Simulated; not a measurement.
# How the lattice of CaF₂ takes up heat

Fluorite (CaF₂, space group Fm3̄m, No. 225), with a = 5.326 Å. The phonons behind the curve were computed with LDA by linear response on a 4 × 4 × 4 mesh of wavevectors (a plane-wave cutoff of 420 eV and 8 × 8 × 8 k-points), at the computed lattice constants.

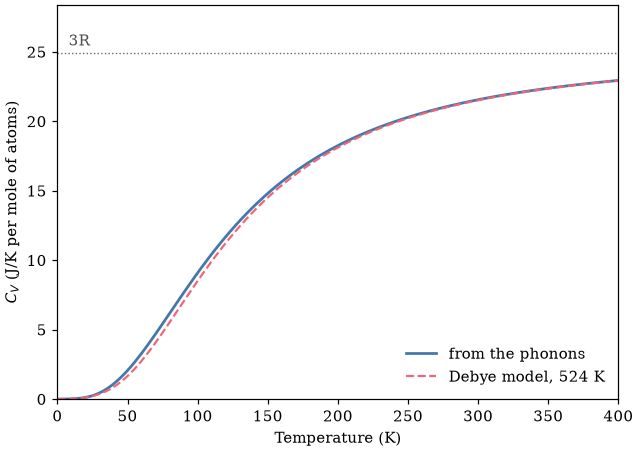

At 300 K the heat capacity is 21.6 J/K per mole of atoms, 86 % of the classical 3R = 24.9. Half of 3R is reached at 127 K and 90 % at 355 K. The highest phonon frequency is 487 cm⁻¹, which corresponds to 700 K: far below that temperature the stiffest modes are hardly excited. The dashed line is a Debye model with 524 K, taken from the second moment of the spectrum. It departs most near 80 K, where it is 0.6 J/K lower than the sum over the computed modes. The calculation is harmonic and at constant volume, so a measured heat capacity at constant pressure lies somewhat higher at high temperature.

Run time: 40 s on 8 threads of Arm Neoverse V1, shared host (DFPT phonons, LDA, CaF2, 3 atoms, k-mesh 8×8×8, cutoff 420 eV, q-mesh 4×4×4).
